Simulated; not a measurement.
# Where the states of Al₂O₃ monolayer lie

Al₂O₃ monolayer, with a = 2.884 Å in the plane. Computed with LDA (a plane-wave cutoff of 420 eV and 12 × 12 × 1 k-points). The curves are smoothed (Gaussian, σ = 0.14 eV). Zero is the top of the valence band.

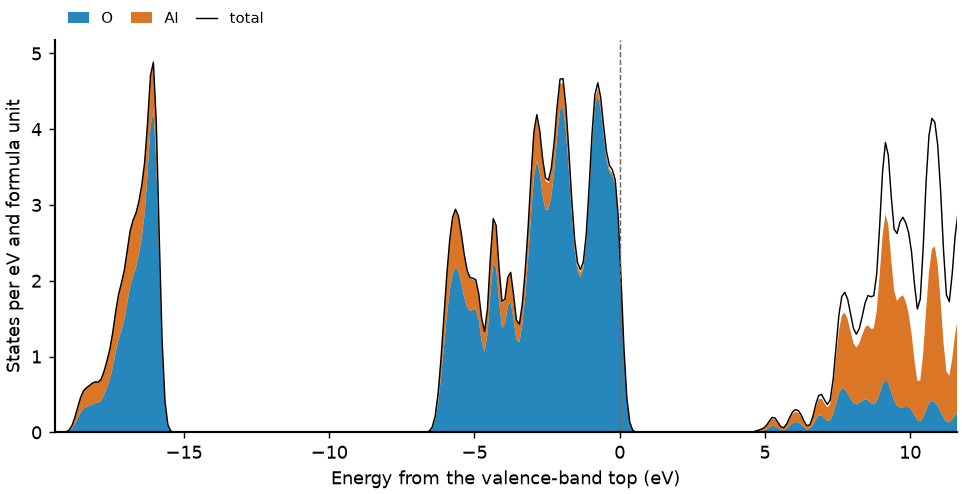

The uppermost 1 eV of the filled states is nearly all O 2p (96 %). Above the gap of 4.9 eV, the first 1.5 eV of empty states are a mix of Al 3s (33 %), O 2s (28 %) and O 2p (16 %). The highest peak of filled states in the plot, at about −16.1 eV, is mainly O 2s (86 %) with Al 3p (11 %).

LDA as a rule gives too small a gap.

The run (SCF, states at listed k-points, fields at the nuclei and DOS, LDA, Al2O3, 5 atoms, k-mesh 12×12×1, cutoff 420 eV) took 6.2 s on 4 threads of Arm Neoverse V1, shared host.
